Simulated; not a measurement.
## Ti_i (4-fold void) (+3) in a 96-atom cell of TiO2 (Pbcn)

One charge state (+3) of a self-interstitial in TiO2 (Pbcn), run in a cell of 96 host atoms with 1 Ti put in.

Program: an electronic-structure code. Level of theory: plane-wave PAW DFT, r2SCAN; relaxation and single points of a defect supercell at fixed charge in a uniform background. Results are calculated unless marked as measured.

## (1) The starting structure

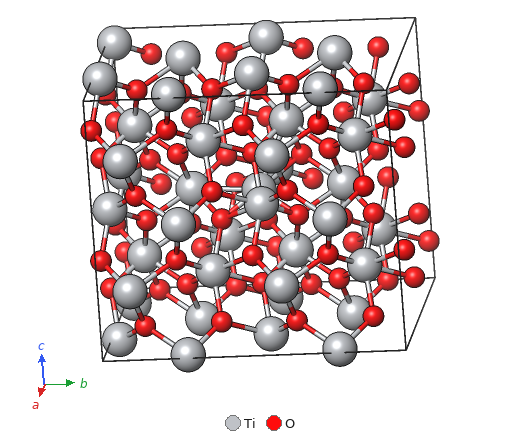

Start, viewed slightly off an axis; titanium light grey, oxygen red. Some periodic images of atoms are drawn too.

The cell holds 97 atoms: 33 Ti and 64 O. Cell: a = 9.092 Å, b = 11.028 Å, c = 9.789 Å, α = 90.0°, β = 90.0°, γ = 90.0°. It derives from TiO2 (space group Pbcn). Nearest the centre at fractional (0.312, 0.062, 0.378): Ti97 at 0.00 Å, O23 at 1.72 Å, O31 at 1.72 Å, O9 at 1.73 Å, Ti52 at 1.73 Å, O12 at 2.29 Å, O30 at 2.38 Å, O10 at 2.44 Å. The cell carries charge +3.

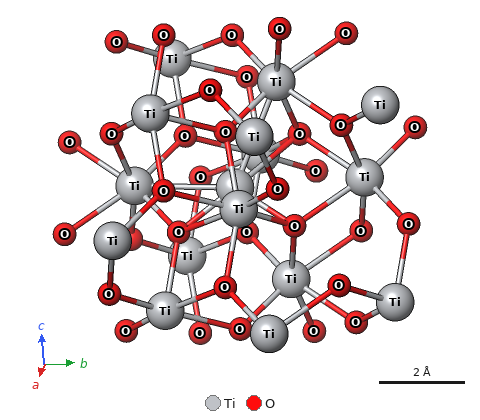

The atoms within 5 Å of the centre.

Screening for the image-charge correction: ε∞ = (8.12, 6.56, 7.66), ε0 = (96.87, 32.60, 88.33), computed on the host (DFPT, PBEsol, on the r2SCAN cell), and a cell off the functional's own equilibrium shifts the ionic part.

The cell's shortest repeat is 9.1 Å.

The run is spin-polarised, with the moment locked to 1 μB.

## (2) Relaxing the atoms, r2SCAN

Each atom starts 0.05 Å or so off its site in a random direction. Forces are taken at one point at (¼, ¼, ¼). The cell holds 3 electrons fewer than the neutral one, with a uniform background that keeps it neutral on the whole. The electron count is odd, so at least one spin is unpaired; this run locks the moment at 1 μB.

qp3_M1.relax/input.yaml reads:

```yaml
crystal:
  lattice:
    - [9.09219236, 0.0, 0.0]
    - [0.0, 11.02767219, 0.0]
    - [0.0, 0.0, 9.78926936]
  atoms:
    - { symbol: Ti, position: [0.25, 0.33790918, 0.375] }
    - { symbol: Ti, position: [0.0, 0.41209082, 0.125] }
    - { symbol: Ti, position: [0.25, 0.16209082, 0.125] }
    - { symbol: Ti, position: [0.0, 0.08790918, 0.375] }
    - { symbol: O, position: [0.36443544, 0.30908056, 0.04041664] }
    - { symbol: O, position: [0.11443544, 0.44091944, 0.45958336] }
    - { symbol: O, position: [0.38556456, 0.44091944, 0.29041664] }
    - { symbol: O, position: [0.13556456, 0.30908056, 0.20958336] }
    - { symbol: O, position: [0.36443544, 0.19091944, 0.29041664] }
    - { symbol: O, position: [0.11443544, 0.05908056, 0.20958336] }
    - { symbol: O, position: [0.38556456, 0.05908056, 0.04041664] }
    - { symbol: O, position: [0.13556456, 0.19091944, 0.45958336] }
[... 2 atom lines left out ...]
    - { symbol: Ti, position: [0.25, 0.16209082, 0.625] }
[... 1 atom line left out ...]
    - { symbol: O, position: [0.36443544, 0.30908056, 0.54041664] }
[... 2 atom lines left out ...]
    - { symbol: O, position: [0.13556456, 0.30908056, 0.70958336] }
    - { symbol: O, position: [0.36443544, 0.19091944, 0.79041664] }
    - { symbol: O, position: [0.11443544, 0.05908056, 0.70958336] }
    - { symbol: O, position: [0.38556456, 0.05908056, 0.54041664] }
    - { symbol: O, position: [0.13556456, 0.19091944, 0.95958336] }
    - { symbol: Ti, position: [0.25, 0.83790918, 0.375] }
    - { symbol: Ti, position: [0.0, 0.91209082, 0.125] }
[... 2 atom lines left out ...]
    - { symbol: O, position: [0.36443544, 0.80908056, 0.04041664] }
    - { symbol: O, position: [0.11443544, 0.94091944, 0.45958336] }
    - { symbol: O, position: [0.38556456, 0.94091944, 0.29041664] }
    - { symbol: O, position: [0.13556456, 0.80908056, 0.20958336] }
    - { symbol: O, position: [0.36443544, 0.69091944, 0.29041664] }
[... 2 atom lines left out ...]
    - { symbol: O, position: [0.13556456, 0.69091944, 0.45958336] }
[... 1 atom line left out ...]
    - { symbol: Ti, position: [0.0, 0.91209082, 0.625] }
[... 2 atom lines left out ...]
    - { symbol: O, position: [0.36443544, 0.80908056, 0.54041664] }
    - { symbol: O, position: [0.11443544, 0.94091944, 0.95958336] }
    - { symbol: O, position: [0.38556456, 0.94091944, 0.79041664] }
    - { symbol: O, position: [0.13556456, 0.80908056, 0.70958336] }
[... 7 atom lines left out ...]
    - { symbol: Ti, position: [0.5, 0.08790918, 0.375] }
[... 3 atom lines left out ...]
    - { symbol: O, position: [0.63556456, 0.30908056, 0.20958336] }
    - { symbol: O, position: [0.86443544, 0.19091944, 0.29041664] }
    - { symbol: O, position: [0.61443544, 0.05908056, 0.20958336] }
[... 1 atom line left out ...]
    - { symbol: O, position: [0.63556456, 0.19091944, 0.45958336] }
[... 9 atom lines left out ...]
    - { symbol: O, position: [0.61443544, 0.05908056, 0.70958336] }
    - { symbol: O, position: [0.88556456, 0.05908056, 0.54041664] }
[... 1 atom line left out ...]
    - { symbol: Ti, position: [0.75, 0.83790918, 0.375] }
    - { symbol: Ti, position: [0.5, 0.91209082, 0.125] }
[... 3 atom lines left out ...]
    - { symbol: O, position: [0.61443544, 0.94091944, 0.45958336] }
    - { symbol: O, position: [0.88556456, 0.94091944, 0.29041664] }
    - { symbol: O, position: [0.63556456, 0.80908056, 0.20958336] }
[... 5 atom lines left out ...]
    - { symbol: Ti, position: [0.5, 0.91209082, 0.625] }
[... 10 atom lines left out ...]
    - { symbol: Ti, position: [0.312369, 0.062218, 0.378465] }
  host:
    repeats: [2, 2, 2]
    atoms:
      - { symbol: Ti, position: [0.5, 0.67581836, 0.75] }
      - { symbol: Ti, position: [0.0, 0.82418164, 0.25] }
      # ... 10 more atoms of the perfect host
total_charge: 3
basis:
  ecutwfc: 500
  xc_grid: 2
hamiltonian:
  xc: r2scan
  pseudopotentials: { kind: paw, paw: { folder: soft_1 } }
kpoints:
  mp_grid: { grid: [1, 1, 1], shift: [0.25, 0.25, 0.25] }
magnetization:
  spin_polarized: true
  initial_magnetization: 1
  spin_locking: { lock_magnetization: hard }
scf:
  occupations: { method: fixed }
  max_iter: 60
output:
  forces: true
  charged_corrections:
    epsilon: [8.12, 6.56, 7.66]
    static_epsilon: [96.87, 32.6, 88.33]
    defect_position: [0.312369, 0.062218, 0.378465]
relax:
  f_tol: 0.02
  max_steps: 80
  random_displacement: { amplitude: 0.05, seed: 9602 }
checkpoint:
  write: "../qp3_M1.relax.run"
  compress: false
  write_wavefunctions: true
  write_every: 100000
```

The run is started by

```
$ dft run input.yaml --threads 5 --pin off --max-ram 37683MiB --backend cuda --events-out ev --progress --plain --runs-dir out
```

Numbers of over 12 decimals in the logs are rounded to 6 here.

The program printed:

```text
[... repeated set-up lines and file paths are left out, and long positions are rounded to six places ...]
Warning: This run holds its total moment fixed (magnetization.spin_locking.lock_magnetization: hard) and mixes its density by anderson or broyden (scf.mixing.algorithm, typed or taken by auto). [...]
Engine: dft, x86_64-unknown-linux-gnu
Pseudopotentials: kind: paw
Pseudopotential: Ti, paw, valence charge 12, recommended cutoff 500 eV (meta_gga), soft_1/Ti.paw
Pseudopotential: O, paw, valence charge 6, recommended cutoff 500 eV (meta_gga), soft_1/O.paw
Functional definition: r2SCAN
  parameter k0 = 0.174
  parameter k1 = 0.065
  parameter a1 = 4.9479
  exchange = r2scan_x(k0 = k0, k1 = k1, a1 = a1)
  correlation = r2scan_c
device memory: the entry about to start is reckoned to put 9.2 GiB on a device that reports 73.6 GiB free
GPU FFT provider: cuFFT
GPU libraries: cuBLAS 13.8.2, cuFFT 12.4.0, cuSOLVER 12.3.4
Crystal: 97 atoms, lattice volume = 981.528 Å³
Basis set: ecut = 500 eV, 24899 PW (Γ), exchange–correlation on 144×162×144 points (8 copies of the dense FFT grid, shifted against one another)
Bands: 486, of which v1, the nominal top of the filled ones, is band 389 counted from 1 (388 counted from 0)
Symmetry: 1 space group operations
k-points: 1
Non-local potential: Ti, projectors of the file, l = 0: 3, l = 1: 2, l = 2: 3, l = 3: 1
Non-local potential: O, projectors of the file, l = 0: 2, l = 1: 2, l = 2: 1
PAW form: soft (Blöchl's): semilocal exchange-correlation on the pseudo side does not see the compensation charge
PAW frozen core: Ti, regenerated for the run's functional (the file was generated under x = pbe(κ = 0.804, μ = 0.219515), c = pbe(β = 0.066725))
PAW frozen core: O, regenerated for the run's functional (the file was generated under x = pbe(κ = 0.804, μ = 0.219515), c = pbe(β = 0.066725))
PAW one-centre angular grid: Ti, 590 points (default); XC on 160 Gauss nodes
PAW one-centre angular grid: O, 302 points (default); XC on 160 Gauss nodes
Initial density: superposition of atomic densities (chi_scale 0.1, normalization cell, long waves kept (reshape's long-wave potential 0.52 eV rms))
Starting moments: Σ|m| = 1 μB on 97 of 97 sites
Initial wavefunctions: pseudopotential atomic-orbital guess
GPU buffer pool allocated for 419904 grid points (all kernels)
GPU transforms: local potential and band sums: pruned to the plane-wave sphere, on 72×81×72
Functional: x = r2scan, c = r2scan; τ floored in thin density (d = 2e-4 eV/Å³)
SCF iter   1: F=—  HF=-119225.944646 eV  |F-HF|=—  |Δ(HF+E_count)|=         —  Δρ=6.46e-2 (↑6.41e-2 ↓6.46e-2)  dr2=4.22e2  dr2_τ=3.75e0  dr2_m=5.65e-2  M=1.000 μB ∫|m|=1.043 μB  β_m=1.20  ethr=3.10e-3  ⟨swp⟩=3.0  Hψ=2630  notcnv=0  defer=188
preconditioner: auto → Resta (q_TF=auto, 2.624 Å⁻¹)  ε∞=7.4  [insulator: Δε(μ)=0.053 eV  Ē_g=10.612 eV  n_scr=286 (ndim 8)  ℏωp=26.8 eV  f_vac=0.000  ε∞_Penn≈7.4]
spin=Collinear: Resta preconditioning applied to the charge; magnetization (m = ρ↑ − ρ↓) channel mixes plain (no charge-response kernel on spin).
SCF iter   2: F=—  HF=-119208.801675 eV  |F-HF|=—  |Δ(HF+E_count)|=    1.71e1  Δρ=3.45e-2 (↑3.13e-2 ↓3.45e-2)  dr2=4.53e1  dr2_τ=1.74e0  dr2_m=1.87e-1  M=1.000 μB ∫|m|=1.286 μB  β_m=1.20  ethr=3.10e-3  ⟨swp⟩=4.0  Hψ=1772  notcnv=0  defer=190  κ⁻¹=1.0e0(r=1)
SCF iter   3: F=—  HF=-119208.105132 eV  |F-HF|=—  |Δ(HF+E_count)|=   6.97e-1  Δρ=2.18e-2 (↑2.12e-2 ↓2.18e-2)  dr2=1.71e1  dr2_τ=2.03e-1  dr2_m=9.03e-2  M=1.000 μB ∫|m|=1.212 μB  β_m=1.20  ethr=3.10e-3  ⟨swp⟩=2.0  Hψ=1759  notcnv=0  defer=188  κ⁻¹=1.3e-2(r=2)
SCF iter   4: F=—  HF=-119208.288781 eV  |F-HF|=—  |Δ(HF+E_count)|=   1.84e-1  Δρ=1.28e-2 (↑1.28e-2 ↓1.28e-2)  dr2=5.02e0  dr2_τ=7.38e-2  dr2_m=4.29e-2  M=1.000 μB ∫|m|=1.161 μB  β_m=1.20  ethr=2.20e-3  ⟨swp⟩=2.0  Hψ=1824  notcnv=0  defer=188  κ⁻¹=3.6e-3(r=3)
SCF iter   5: F=—  HF=-119208.855098 eV  |F-HF|=—  |Δ(HF+E_count)|=   5.66e-1  Δρ=7.44e-3 (↑7.27e-3 ↓7.44e-3)  dr2=1.72e0  dr2_τ=2.48e-2  dr2_m=3.05e-3  M=1.000 μB ∫|m|=1.111 μB  β_m=1.20  ethr=6.45e-4  ⟨swp⟩=2.5  Hψ=1685  notcnv=0  defer=191  κ⁻¹=1.0e-3(r=4)
SCF iter   6: F=—  HF=-119208.967418 eV  |F-HF|=—  |Δ(HF+E_count)|=   1.12e-1  Δρ=2.86e-3 (↑2.74e-3 ↓2.86e-3)  dr2=2.28e-1  dr2_τ=4.52e-3  dr2_m=2.37e-3  M=1.000 μB ∫|m|=1.131 μB  β_m=1.20  ethr=2.21e-4  ⟨swp⟩=2.5  Hψ=1697  notcnv=0  defer=190  κ⁻¹=2.2e-4(r=5)
SCF iter   7: F=—  HF=-119208.987201 eV  |F-HF|=—  |Δ(HF+E_count)|=   1.98e-2  Δρ=1.56e-3 (↑1.56e-3 ↓1.56e-3)  dr2=6.84e-2  dr2_τ=1.40e-3  dr2_m=1.48e-4  M=1.000 μB ∫|m|=1.121 μB  β_m=1.20  ethr=2.93e-5  ⟨swp⟩=3.0  Hψ=1572  notcnv=0  defer=191  κ⁻¹=4.1e-5(r=6)
SCF iter   8: F=—  HF=-119208.996743 eV  |F-HF|=—  |Δ(HF+E_count)|=   9.54e-3  Δρ=7.18e-4 (↑7.05e-4 ↓7.18e-4)  dr2=1.64e-2  dr2_τ=3.16e-4  dr2_m=1.84e-4  M=1.000 μB ∫|m|=1.114 μB  β_m=1.20  ethr=8.81e-6  ⟨swp⟩=2.5  Hψ=1661  notcnv=0  defer=191  κ⁻¹=8.8e-6(r=7)
SCF iter   9: F=—  HF=-119209.004398 eV  |F-HF|=—  |Δ(HF+E_count)|=   7.66e-3  Δρ=4.38e-4 (↑4.29e-4 ↓4.38e-4)  dr2=5.40e-3  dr2_τ=1.04e-4  dr2_m=2.25e-5  M=1.000 μB ∫|m|=1.115 μB  β_m=1.20  ethr=2.12e-6  ⟨swp⟩=2.5  Hψ=1568  notcnv=0  defer=191  κ⁻¹=2.4e-6(r=8)
SCF iter  10: F=—  HF=-119209.004560 eV  |F-HF|=—  |Δ(HF+E_count)|=   1.62e-4  Δρ=1.96e-4 (↑1.96e-4 ↓1.95e-4)  dr2=9.09e-4  dr2_τ=2.01e-5  dr2_m=4.30e-6  M=1.000 μB ∫|m|=1.116 μB  β_m=1.20  ethr=6.96e-7  ⟨swp⟩=2.0  Hψ=1628  notcnv=0  defer=191  κ⁻¹=1.8e-5(r=8)
SCF iter  11: F=—  HF=-119209.004718 eV  |F-HF|=—  |Δ(HF+E_count)|=   1.58e-4  Δρ=9.85e-5 (↑9.82e-5 ↓9.85e-5)  dr2=2.23e-4  dr2_τ=5.28e-6  dr2_m=4.67e-7  M=1.000 μB ∫|m|=1.115 μB  β_m=1.20  ethr=1.17e-7  ⟨swp⟩=2.5  Hψ=1733  notcnv=0  defer=191  κ⁻¹=9.2e-6(r=8)
SCF iter  12: F=—  HF=-119209.004786 eV  |F-HF|=—  |Δ(HF+E_count)|=   6.80e-5  Δρ=4.01e-5 (↑4.01e-5 ↓3.99e-5)  dr2=3.80e-5  dr2_τ=9.96e-7  dr2_m=3.83e-7  M=1.000 μB ∫|m|=1.115 μB  β_m=1.20  ethr=2.87e-8  ⟨swp⟩=2.5  Hψ=1526  notcnv=0  defer=191  κ⁻¹=9.0e-6(r=8)
SCF iter  13: F=-119209.004805 eV  HF=-119209.004802 eV  |F-HF|=3.21e-6  |Δ(HF+E_count)|=   1.60e-5  Δρ=2.06e-5 (↑2.06e-5 ↓2.05e-5)  dr2=9.04e-6  dr2_τ=2.33e-7  dr2_m=4.22e-8  M=1.000 μB ∫|m|=1.115 μB  ethr=1.29e-9  ⟨swp⟩=4.0  Hψ=2534  notcnv=0
SCF 1 converged in 13 iterations: F = -119209.004805 eV  dr2 = 9.04e-6
  greatest PAW one-centre occupation: 1.005 electrons in one spin orbital (limit 2), on the Ti atom at site 96 (counted from 0), in its partial waves of l = 1
[...]
SCF iter   3: F=—  HF=-119222.601626 eV  |F-HF|=—  |Δ(HF+E_count)|=   1.81e-5  Δρ=4.28e-5 (↑4.18e-5 ↓4.28e-5)  dr2=5.73e-5  dr2_τ=8.91e-7  dr2_m=6.10e-8  M=1.000 μB ∫|m|=1.139 μB  β_m=1.20  ethr=2.47e-8  ⟨swp⟩=3.0  Hψ=1517  notcnv=0  defer=174  κ⁻¹=4.6e-2(r=2)
SCF iter   4: F=—  HF=-119222.608617 eV  |F-HF|=—  |Δ(HF+E_count)|=   6.99e-3  Δρ=1.97e-5 (↑1.94e-5 ↓1.97e-5)  dr2=1.13e-5  dr2_τ=1.87e-7  dr2_m=2.98e-8  M=1.000 μB ∫|m|=1.139 μB  β_m=1.20  ethr=7.38e-9  ⟨swp⟩=2.5  Hψ=1515  notcnv=0  defer=174  κ⁻¹=2.9e-3(r=3)
SCF iter   5: F=—  HF=-119222.608617 eV  |F-HF|=—  |Δ(HF+E_count)|=   1.63e-7  Δρ=7.67e-6 (↑7.51e-6 ↓7.67e-6)  dr2=1.70e-6  dr2_τ=3.75e-8  dr2_m=3.39e-8  M=1.000 μB ∫|m|=1.139 μB  β_m=1.20  ethr=1.46e-9  ⟨swp⟩=2.0  Hψ=1513  notcnv=0  defer=174  κ⁻¹=6.4e-4(r=4)
SCF iter   6: F=—  HF=-119222.608617 eV  |F-HF|=—  |Δ(HF+E_count)|=   2.44e-7  Δρ=4.38e-6 (↑4.35e-6 ↓4.38e-6)  dr2=4.69e-7  dr2_τ=9.99e-9  dr2_m=1.92e-9  M=1.000 μB ∫|m|=1.139 μB  β_m=1.20  ethr=2.19e-10  ⟨swp⟩=3.0  Hψ=1519  notcnv=0  defer=174  κ⁻¹=1.4e-4(r=5)
SCF iter   7: F=—  HF=-119222.608617 eV  |F-HF|=—  |Δ(HF+E_count)|=   1.04e-7  Δρ=2.66e-6 (↑2.66e-6 ↓2.61e-6)  dr2=1.39e-7  dr2_τ=3.73e-9  dr2_m=8.60e-10  M=1.000 μB ∫|m|=1.139 μB  β_m=1.20  ethr=6.04e-11  ⟨swp⟩=2.0  Hψ=1323  notcnv=0  defer=174  κ⁻¹=5.3e-5(r=6)
SCF iter   8: F=-119222.608618 eV  HF=-119222.608617 eV  |F-HF|=9.04e-9  |Δ(HF+E_count)|=   5.03e-8  Δρ=1.22e-6 (↑1.22e-6 ↓1.19e-6)  dr2=3.23e-8  dr2_τ=7.96e-10  dr2_m=2.76e-10  M=1.000 μB ∫|m|=1.139 μB  ethr=1.29e-11  ⟨swp⟩=4.0  Hψ=2144  notcnv=0
SCF 8 converged in 8 iterations: F = -119222.608618 eV  dr2 = 3.23e-8
relax step   8: F+E_penalty+E_count = -119222.60861750 eV  Δ(F+E_penalty+E_count) = -2.806e-4 eV  max|allowed force component| = 1.389e-2 eV/Å  Δτ_max = 0.0029 Å  (8 SCF iters, accepted)
NSCF: frozen V_eff on 1 k-points
the band table was solved once a step of the walk had ended and its energy, with any forces and stress, was formed, with the checks that follow a solve (4609 applications of the Hamiltonian). They found nothing against the state; [...]
iter 1 solved again at ethr=4.21e-12 eV; its pass at ethr=3.10e-3 eV (dr2=3.27e-8 eV) is discarded
SCF iter   1: F=—  HF=-119222.608617 eV  |F-HF|=—  |Δ(HF+E_count)|=         —  Δρ=1.22e-6 (↑1.22e-6 ↓1.19e-6)  dr2=3.25e-8  dr2_τ=7.98e-10  dr2_m=2.75e-10  M=1.000 μB ∫|m|=1.139 μB  β_m=1.20  ethr=4.21e-12  ⟨swp⟩=2.0  Hψ=3471  notcnv=0
SCF iter   2: F=-119222.608617 eV  HF=-119222.608617 eV  |F-HF|=7.77e-9  |Δ(HF+E_count)|=   5.85e-9  Δρ=8.90e-7 (↑8.90e-7 ↓8.82e-7)  dr2=1.84e-8  dr2_τ=4.34e-10  dr2_m=9.25e-12  M=1.000 μB ∫|m|=1.139 μB  ethr=4.18e-12  ⟨swp⟩=2.0  Hψ=1746  notcnv=0
SCF 9 converged in 2 iterations: F = -119222.608617 eV  dr2 = 1.84e-8
NSCF: frozen V_eff on 1 k-points
the band table was solved once a step of the walk had ended and its energy, with any forces and stress, was formed, with the checks that follow a solve (3480 applications of the Hamiltonian). They found nothing against the state; [...]
SCF converged after 2 iterations
Stability not checked: this state was not tested for a lower state beside it, because the mixer in use, unlike msr1, does not test its closes by its own steps (another_mixer; see scf.mixing.algorithm and scf.lower_state_search)
Magnetization: 1.0000 μB (389.0000 up, 388.0000 down)
Absolute magnetization: 1.1420 μB (∫|ρ↑−ρ↓|, with the PAW one-centre terms)
Spin contamination: 0.0032 ħ² per cell (⟨S²⟩ above its minimum at these occupations)
Per-site moments (μB) at R_I (Å): [(0.00699381, 0.759849), (0.00204269, 0.768975), (0.024344, 0.768685), [... 94 left out ...]
Free energy (F): -119222.608617 eV
Harris-Foulkes:  -119222.608617 eV  (|F-HF|=7.77e-9)
Internal energy: -119222.608617 eV  (E = F + TS)
E sigma→0 (E₀):  -119222.608617 eV
Fermi energy:    11.269296 (↑ 11.269296, ↓ 8.712641) eV
--- Per-component energies (eV) ---
  E_band       = -6879.843394
  E_kinetic    = 20050.863716
  E_local      = -50079.047287  (includes V_loc(G=0)·N_el)
  E_nonlocal   = 5139.392826
  E_hartree    = 18887.924307
  E_xc         = -8281.584654
  E_vxc        = -11898.184867  (∫ρ·V_xc dr)
  E_paw        = -45113.550178  (= ΣΔE_a)
  E_vpaw       = -8629.141445  (= ΣTr[D̂ρ^β])
  E_aug_tail   = 0.016601  (compensation charges beyond the density's cutoff)
  E_vtau       = 760.408790  (kinetic-family band-sum trace: ∫τ·v_τ [+ j·A + Jᵃ·Aᵃ] dr)
  E_ewald      = -59816.215654
  E_core_change = -10.408292  (= ΣΔE_core)
  E_smearing   = -0.000000  (= −TS)
  E_closure    = -0.000000  (closes the sum)
  E_deformation_potential = 58.626618  (in the stress; not in F)
  Σ components = -119222.608617   (vs F -119222.608617, Δ=0.00e0)
--- Forces (eV/Å), atoms counted from 1 ---
  atom   1  Ti    -0.00188490     0.00580829    -0.00345007
  atom   2  Ti     0.00037067     0.00340682     0.00235023
  [... 6 atoms left out ...]
  atom   9  O      0.00197757    -0.00166512     0.00074124
  atom  10  O      0.00865762     0.00236024     0.00422541
  [... 1 atom left out ...]
  atom  12  O      0.00125772    -0.00341822    -0.00033531
  [... 2 atoms left out ...]
  atom  15  Ti    -0.00251055     0.00482399     0.00590349
  [... 7 atoms left out ...]
  atom  23  O     -0.00001614    -0.00106051    -0.00306122
  [... 1 atom left out ...]
  atom  25  Ti    -0.00179270     0.01018493     0.00232036
  [... 4 atoms left out ...]
  atom  30  O     -0.00654162     0.00517715    -0.00156544
  atom  31  O      0.00425093     0.00379140    -0.00087894
  [... 20 atoms left out ...]
  atom  52  Ti     0.00617617     0.00120740    -0.00129553
  [... 44 atoms left out ...]
  atom  97  Ti    -0.00749337    -0.01387294     0.00131053
  max |Σ_I F_I| component: 3.64e-3 eV/Å
--- Charged-cell corrections in eV (Makov–Payne, q = +3.000 e, ε = [96.870, 32.600, 88.330]) ---
  F (periodic)     = -119222.608617  (uncorrected; the corrections below are reported, never added to it)
  E_corr1          = +0.228782  (monopole, q²α_M/2ε̄L, of the cell on which ε is isotropic)
  F Makov-Payne    = -119222.379835  (F + E_corr1; no measured alignment; for a localised charge, not one spread in a band: unchecked)
  no potential alignment in this run, which stands beside a crystal: run the host's input off dft write-host-input, and read the two finished runs by dft place-levels (neither reads a slab, a wire or a sheet, whose cell leaves a vacuum)
--- Band table (eV) ---
  k-point 0 ↑: bands = ["-49.7988", "-49.7396", "-49.7383", "-49.7337", [... 478 left out ...] "13.7977", "13.8719", "13.9294", "13.9925"]
  k-point 0 ↓: bands = ["-49.7834", "-49.7340", "-49.7331", "-49.7241", [... 478 left out ...] "13.8593", "13.9030", "13.9990", "14.0259"]
--- Relaxed structure (8 steps of the walk, 8 accepted, 0 SCFs on fresh bases) ---
  F+E_penalty+E_count = -119222.60861750 eV   max|allowed force component| = 1.389e-2 eV/Å
  atoms:
    - { symbol: Ti, position: [0.250678, 0.340894, 0.374620] }
    - { symbol: Ti, position: [0.003099, 0.412695, 0.124875] }
    [... 6 atoms left out ...]
    - { symbol: O, position: [0.366034, 0.183348, 0.290906] }
    - { symbol: O, position: [0.120841, 0.062371, 0.214497] }
    [... 1 atom left out ...]
    - { symbol: O, position: [0.135161, 0.183340, 0.458403] }
    [... 2 atoms left out ...]
    - { symbol: Ti, position: [0.249643, 0.171556, 0.639381] }
    [... 7 atoms left out ...]
    - { symbol: O, position: [0.380492, 0.062374, 0.534668] }
    [... 1 atom left out ...]
    - { symbol: Ti, position: [0.250728, 0.803868, 0.374502] }
    [... 4 atoms left out ...]
    - { symbol: O, position: [0.118428, 0.937164, 0.455719] }
    - { symbol: O, position: [0.382965, 0.937326, 0.293431] }
    [... 20 atoms left out ...]
    - { symbol: Ti, position: [0.535192, 0.084740, 0.371632] }
    [... 44 atoms left out ...]
    - { symbol: Ti, position: [0.250561, 0.054382, 0.374682] }
```

Elapsed: 22 s, on 1 × NVIDIA H100 80GB HBM3 with 5 threads of AMD EPYC 7R13 (Zen 3), shared host; peak memory 3 GiB; 44 s of CPU time.

[end of part 1 of 2]

[Logs are printed without paths, hosts, clocks, repeated set-up lines and the standing remarks that a program may print on its own settings, such as how far it seeks lower states.]

[Hosts, paths, dates, database ids (printed as entryN), source tags and the programs' standing remarks are cut or masked in the printed files.]

[A defect's name tells the site on which it was built; relaxed atoms can leave that site.]

[For some hosts the program warned that the k-mesh of the response run may be too coarse for force constants and the static dielectric constant; such warnings are not shown here.]
